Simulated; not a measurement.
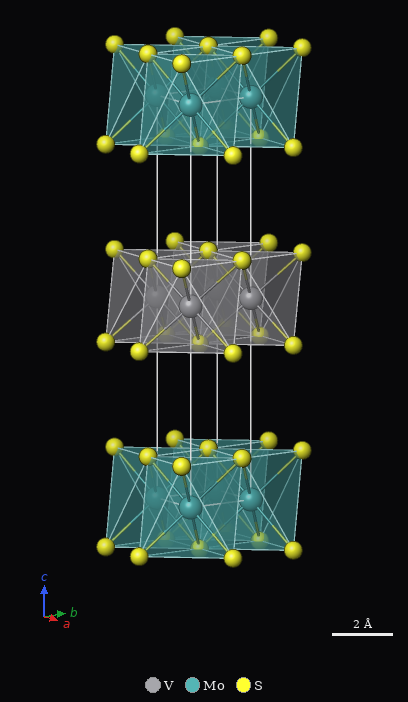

Fig. 1: The input geometry (polyhedral view of the cell of the calculation, seen slightly off an axis; polyhedra are completed across the faces of the cell).

# Single-point calculation of VMoS4 (part 1 of 2)

The run: single-point calculation of VMoS4 (P-3m1, 6 atoms in the cell). Method and program: DFT, PBE, plane waves, PAW, spin-polarised.

The structure was made by a generator, so it may or may not be a known phase.

**Input file**
```yaml
crystal:
  lattice:
    - [3.1881557966, 0.0, 0.0]
    - [-1.5940778983, 2.7610239111, 0.0]
    - [0.0, 0.0, 13.5803034682]
  atoms:
    - { symbol: V, position: [0.0, 0.0, 0.5], spin: 0.61 }
    - { symbol: Mo, position: [0.0, 0.0, 0.0] }
    - { symbol: S, position: [0.6666666667, 0.3333333333, 0.3921280907] }
    - { symbol: S, position: [0.6666666667, 0.3333333333, 0.8832414141] }
    - { symbol: S, position: [0.3333333333, 0.6666666667, 0.1167585859] }
    - { symbol: S, position: [0.3333333333, 0.6666666667, 0.6078719093] }
basis:
  ecutwfc: "25.7 Ry"
  xc_grid: 4
kpoints:
  mp_grid: { grid: [12, 12, 4] }
hamiltonian:
  xc: pbe
scf:
  occupations: { method: gaussian, width: 0.1 }
output:
  forces: true
  eigenvalues: true
  stress: true
magnetization:
  spin_polarized: true
```

Machine: 1 thread of Intel Xeon @ 2.50GHz (Skylake/Cascade Lake), 189 GiB of memory available, shared host.

Run as:
```bash
dft run input.yaml --threads 1 --pin off --max-ram 2560MiB --backend cpu --events-out ev --progress --plain --runs-dir out
```

**Output**
```
Warning: basis.ecutwfc = 349.6663132609458 eV is below the records' recommended 420 eV, and the density's cutoff is lower with it unless basis.ecutrho_ratio is high enough to keep the records' density cutoff: compare with a run at a higher cutoff
Engine: dft, x86_64-unknown-linux-gnu
Pseudopotentials: kind: paw
Pseudopotential: V, paw, valence charge 13, recommended cutoff 420 eV (normal), V.paw
Pseudopotential: Mo, paw, valence charge 14, recommended cutoff 420 eV (normal), Mo.paw
Pseudopotential: S, paw, valence charge 6, recommended cutoff 420 eV (normal), S.paw
Functional definition: PBE
  parameter kappa = 0.804
  parameter beta = 0.06672455060314922
  exchange = pbe_x(kappa = kappa, mu = beta*pi^2/3)
  correlation = pbe_c(beta = beta)
Crystal: 6 atoms, lattice volume = 119.542 Å³
Basis set: ecut = 349.6663132609458 eV, 1769 PW (Γ), exchange–correlation on 80×80×360 points (64 copies of the dense FFT grid, shifted against one another)
Bands: 32, of which v1, the nominal top of the filled ones, is band 26 counted from 1 (25 counted from 0)
Symmetry: 12 space group operations
Space group: P-3m1 (ITA 164), of the structure as read, at distance tolerance 4.9e-5 Å
Magnetic group: BNS 164.85 (UNI 1315), of the structure as read, at distance tolerance 4.9e-5 Å
k-points: 69 of 576
Non-local potential: V, projectors of the file, l = 0: 3, l = 1: 2, l = 2: 3, l = 3: 1
Non-local potential: Mo, projectors of the file, l = 0: 3, l = 1: 2, l = 2: 2, l = 3: 1
Non-local potential: S, projectors of the file, l = 0: 2, l = 1: 2, l = 2: 2
PAW form: soft (Blöchl's): semilocal exchange-correlation on the pseudo side does not see the compensation charge
PAW one-centre angular grid: V, 590 points (default); XC on 64 Gauss nodes
PAW one-centre angular grid: Mo, 590 points (default); XC on 64 Gauss nodes
PAW one-centre angular grid: S, 110 points (default); XC on 64 Gauss nodes
Starting moments: Σ|m| = 0.61 μB on 1 of 6 sites
Initial wavefunctions: pseudopotential atomic-orbital guess
Functional: x = pbe(κ = 0.804, μ = 0.2195149727645171), c = pbe(β = 0.06672455060314922)
SCF iter   1: F=—  HF=-11485.233028 eV  |F-HF|=—  |Δ(HF+E_count)|=         —  Δρ=5.51e-2 (↑5.16e-2 ↓5.51e-2)  dr2=8.83e1  dr2_m=3.86e-2  M=0.373 μB ∫|m|=0.380 μB  β_m=0.30  ethr=3.10e-3  ⟨swp⟩=6.5  Hψ=19159  notcnv=0
Mixer restart at iter 1: flushing history
preconditioner: auto → Kerker (q_TF=auto, 2.367 Å⁻¹)  [metal: Δε(μ)=0.002 eV  Ē_g=7.914 eV  σ=0.100 eV  W_gap=0.01  n_scr=28 (ndim 8)  ℏωp=20.1 eV  f_vac=0.083  D(μ)=4.43/eV (n_scr^D=40)]
spin=Collinear: Kerker preconditioning applied to the charge; magnetization (m = ρ↑ − ρ↓) channel mixes plain (no charge-response kernel on spin).
SCF iter   2: F=—  HF=-11482.531010 eV  |F-HF|=—  |Δ(HF+E_count)|=    2.70e0  Δρ=2.82e-2 (↑2.35e-2 ↓2.82e-2)  dr2=2.49e1  dr2_m=1.19e-1  M=0.094 μB ∫|m|=0.141 μB  β_m=0.40  ethr=3.10e-3  ⟨swp⟩=3.0  Hψ=9489  notcnv=0  defer=161
SCF iter   3: F=—  HF=-11481.665177 eV  |F-HF|=—  |Δ(HF+E_count)|=   8.66e-1  Δρ=1.13e-2 (↑1.07e-2 ↓1.13e-2)  dr2=4.43e0  dr2_m=1.50e-3  M=0.195 μB ∫|m|=0.244 μB  β_m=0.58  ethr=3.10e-3  ⟨swp⟩=3.0  Hψ=7936  notcnv=0  defer=141
SCF iter   4: F=—  HF=-11481.227894 eV  |F-HF|=—  |Δ(HF+E_count)|=   4.37e-1  Δρ=9.37e-3 (↑9.37e-3 ↓8.62e-3)  dr2=2.26e0  dr2_m=1.41e-3  M=0.229 μB ∫|m|=0.284 μB  β_m=0.53  ethr=3.10e-3  ⟨swp⟩=2.2  Hψ=7041  notcnv=0  defer=247
SCF iter   5: F=—  HF=-11481.042771 eV  |F-HF|=—  |Δ(HF+E_count)|=   1.85e-1  Δρ=3.89e-3 (↑3.89e-3 ↓3.49e-3)  dr2=3.46e-1  dr2_m=4.71e-4  M=0.189 μB ∫|m|=0.266 μB  β_m=0.73  ethr=3.10e-3  ⟨swp⟩=2.1  Hψ=5665  notcnv=0  defer=256
SCF iter   6: F=—  HF=-11481.100001 eV  |F-HF|=—  |Δ(HF+E_count)|=   5.72e-2  Δρ=3.33e-3 (↑3.33e-3 ↓3.31e-3)  dr2=2.47e-1  dr2_m=1.89e-5  M=0.178 μB ∫|m|=0.254 μB  β_m=0.86  ethr=6.79e-4  ⟨swp⟩=2.6  Hψ=6196  notcnv=0  defer=214
SCF iter   7: F=—  HF=-11481.111452 eV  |F-HF|=—  |Δ(HF+E_count)|=   1.15e-2  Δρ=1.33e-3 (↑1.20e-3 ↓1.33e-3)  dr2=2.48e-2  dr2_m=3.63e-5  M=0.160 μB ∫|m|=0.232 μB  β_m=0.93  ethr=4.85e-4  ⟨swp⟩=2.2  Hψ=6061  notcnv=0  defer=207
SCF iter   8: F=—  HF=-11481.111816 eV  |F-HF|=—  |Δ(HF+E_count)|=   3.64e-4  Δρ=9.55e-4 (↑9.55e-4 ↓8.35e-4)  dr2=1.43e-2  dr2_m=1.41e-5  M=0.148 μB ∫|m|=0.215 μB  β_m=0.89  ethr=4.85e-5  ⟨swp⟩=2.3  Hψ=5944  notcnv=0  defer=193
SCF iter   9: F=—  HF=-11481.112435 eV  |F-HF|=—  |Δ(HF+E_count)|=   6.19e-4  Δρ=2.93e-4 (↑2.05e-4 ↓2.93e-4)  dr2=9.26e-4  dr2_m=2.50e-5  M=0.140 μB ∫|m|=0.203 μB  β_m=0.94  ethr=2.81e-5  ⟨swp⟩=2.0  Hψ=5804  notcnv=0  defer=192
SCF iter  10: F=—  HF=-11481.112643 eV  |F-HF|=—  |Δ(HF+E_count)|=   2.08e-4  Δρ=3.91e-4 (↑3.91e-4 ↓1.75e-4)  dr2=9.07e-4  dr2_m=1.64e-5  M=0.133 μB ∫|m|=0.191 μB  β_m=0.94  ethr=1.82e-6  ⟨swp⟩=2.0  Hψ=6324  notcnv=0  defer=193
SCF iter  11: F=—  HF=-11481.112720 eV  |F-HF|=—  |Δ(HF+E_count)|=   7.73e-5  Δρ=1.38e-4 (↑1.27e-4 ↓1.38e-4)  dr2=3.37e-5  dr2_m=1.77e-5  M=0.127 μB ∫|m|=0.183 μB  β_m=0.97  ethr=1.78e-6  ⟨swp⟩=2.0  Hψ=5556  notcnv=0  defer=193
SCF iter  12: F=—  HF=-11481.112729 eV  |F-HF|=—  |Δ(HF+E_count)|=   8.55e-6  Δρ=1.33e-4 (↑9.96e-5 ↓1.33e-4)  dr2=9.73e-5  dr2_m=1.28e-5  M=0.118 μB ∫|m|=0.169 μB  β_m=0.97  ethr=6.60e-8  ⟨swp⟩=2.0  Hψ=6668  notcnv=0  defer=193
SCF iter  13: F=—  HF=-11481.112735 eV  |F-HF|=—  |Δ(HF+E_count)|=   6.53e-6  Δρ=1.19e-4 (↑4.17e-5 ↓1.19e-4)  dr2=1.30e-4  dr2_m=2.47e-6  M=0.097 μB ∫|m|=0.139 μB  β_m=0.99  ethr=6.60e-8  ⟨swp⟩=2.3  Hψ=8149  notcnv=0  defer=193
SCF iter  14: F=—  HF=-11481.112749 eV  |F-HF|=—  |Δ(HF+E_count)|=   1.37e-5  Δρ=6.23e-5 (↑3.38e-5 ↓6.23e-5)  dr2=1.44e-5  dr2_m=2.06e-6  M=0.086 μB ∫|m|=0.123 μB  β_m=0.14  ethr=6.60e-8  ⟨swp⟩=2.0  Hψ=7208  notcnv=0  defer=193
SCF iter  15: F=—  HF=-11481.112752 eV  |F-HF|=—  |Δ(HF+E_count)|=   3.21e-6  Δρ=4.15e-5 (↑4.15e-5 ↓3.80e-5)  dr2=3.09e-6  dr2_m=1.43e-6  M=0.078 μB ∫|m|=0.111 μB  β_m=0.48  ethr=2.83e-8  ⟨swp⟩=2.0  Hψ=7420  notcnv=0  defer=193
SCF iter  16: F=—  HF=-11481.112760 eV  |F-HF|=—  |Δ(HF+E_count)|=   7.72e-6  Δρ=1.35e-5 (↑1.35e-5 ↓1.31e-5)  dr2=1.52e-6  dr2_m=4.04e-8  M=0.043 μB ∫|m|=0.062 μB  β_m=0.78  ethr=6.07e-9  ⟨swp⟩=3.4  Hψ=10315  notcnv=0  defer=193
SCF iter  17: F=—  HF=-11481.112761 eV  |F-HF|=—  |Δ(HF+E_count)|=   1.17e-6  Δρ=6.51e-6 (↑5.88e-6 ↓6.51e-6)  dr2=1.98e-7  dr2_m=1.83e-8  M=0.034 μB ∫|m|=0.048 μB  β_m=0.89  ethr=2.97e-9  ⟨swp⟩=3.0  Hψ=9330  notcnv=0  defer=193
SCF iter  18: F=—  HF=-11481.112762 eV  |F-HF|=—  |Δ(HF+E_count)|=   4.18e-7  Δρ=5.51e-6 (↑4.01e-6 ↓5.51e-6)  dr2=6.16e-8  dr2_m=1.80e-8  M=0.027 μB ∫|m|=0.039 μB  β_m=0.95  ethr=3.88e-10  ⟨swp⟩=3.0  Hψ=9996  notcnv=0  defer=193
SCF iter  19: F=-11481.112760 eV  HF=-11481.112762 eV  |F-HF|=1.61e-6  |Δ(HF+E_count)|=   1.73e-7  Δρ=1.36e-5 (↑1.36e-5 ↓1.20e-5)  dr2=2.22e-6  dr2_m=2.19e-9  M=0.012 μB ∫|m|=0.018 μB  β_m=0.80  ethr=1.21e-10  ⟨swp⟩=4.0  Hψ=13041  notcnv=0  defer=193  recentre
SCF iter  20: F=-11481.112762 eV  HF=-11481.112762 eV  |F-HF|=3.11e-8  |Δ(HF+E_count)|=   4.45e-8  Δρ=3.10e-6 (↑3.10e-6 ↓2.59e-6)  dr2=4.61e-8  dr2_m=7.49e-9  M=0.021 μB ∫|m|=0.030 μB  β_m=0.90  ethr=1.21e-10  ⟨swp⟩=3.9  Hψ=11016  notcnv=0  defer=193
SCF iter  21: F=-11481.112762 eV  HF=-11481.112762 eV  |F-HF|=9.71e-8  |Δ(HF+E_count)|=   7.01e-8  Δρ=3.99e-6 (↑3.99e-6 ↓1.78e-6)  dr2=1.11e-7  dr2_m=5.55e-9  M=0.018 μB ∫|m|=0.026 μB  β_m=0.21  ethr=9.04e-11  ⟨swp⟩=3.0  Hψ=9710  notcnv=0  defer=193
SCF iter  22: F=-11481.112762 eV  HF=-11481.112762 eV  |F-HF|=1.82e-9  |Δ(HF+E_count)|=   6.06e-8  Δρ=2.57e-6 (↑8.18e-7 ↓2.57e-6)  dr2=9.01e-9  dr2_m=2.08e-9  M=0.015 μB ∫|m|=0.021 μB  β_m=0.58  ethr=9.04e-11  ⟨swp⟩=3.2  Hψ=10200  notcnv=0  defer=193
SCF iter  23: F=-11481.112762 eV  HF=-11481.112762 eV  |F-HF|=5.84e-9  |Δ(HF+E_count)|=   8.34e-8  Δρ=1.77e-6 (↑8.33e-7 ↓1.77e-6)  dr2=4.93e-9  dr2_m=9.40e-10  M=0.007 μB ∫|m|=0.011 μB  β_m=0.79  ethr=1.77e-11  ⟨swp⟩=4.0  Hψ=13286  notcnv=0  defer=193
SCF iter  24: F=-11481.112762 eV  HF=-11481.112762 eV  |F-HF|=2.73e-9  |Δ(HF+E_count)|=   2.17e-8  Δρ=8.57e-7 (↑8.57e-7 ↓6.81e-7)  dr2=3.11e-9  dr2_m=1.96e-10  M=-0.004 μB ∫|m|=0.006 μB  β_m=0.89  ethr=9.67e-12  ⟨swp⟩=4.8  Hψ=14485  notcnv=0  defer=193
SCF iter  25: F=-11481.112762 eV  HF=-11481.112762 eV  |F-HF|=1.75e-8  |Δ(HF+E_count)|=   1.08e-8  Δρ=1.09e-6 (↑9.61e-7 ↓1.09e-6)  dr2=1.89e-8  dr2_m=1.93e-11  M=-0.003 μB ∫|m|=0.004 μB  ethr=6.10e-12  ⟨swp⟩=6.8  Hψ=20064  notcnv=0
SCF 1 converged in 25 iterations: F = -11481.112762 eV  dr2 = 1.89e-8
  greatest PAW one-centre occupation: 1.000 electrons in one spin orbital (limit 2), on the V atom at site 0 (counted from 0), in its partial waves of l = 0
Starting moments: Σ|m| = 8 μB on 2 of 6 sites
```

Cost: the run behind this (6 atoms in its input) took 5.1 min (wall time) on one thread of Intel Xeon at 2.5 GHz (Skylake/Cascade Lake). The machine was shared, so the time is rough. The program was a development build.
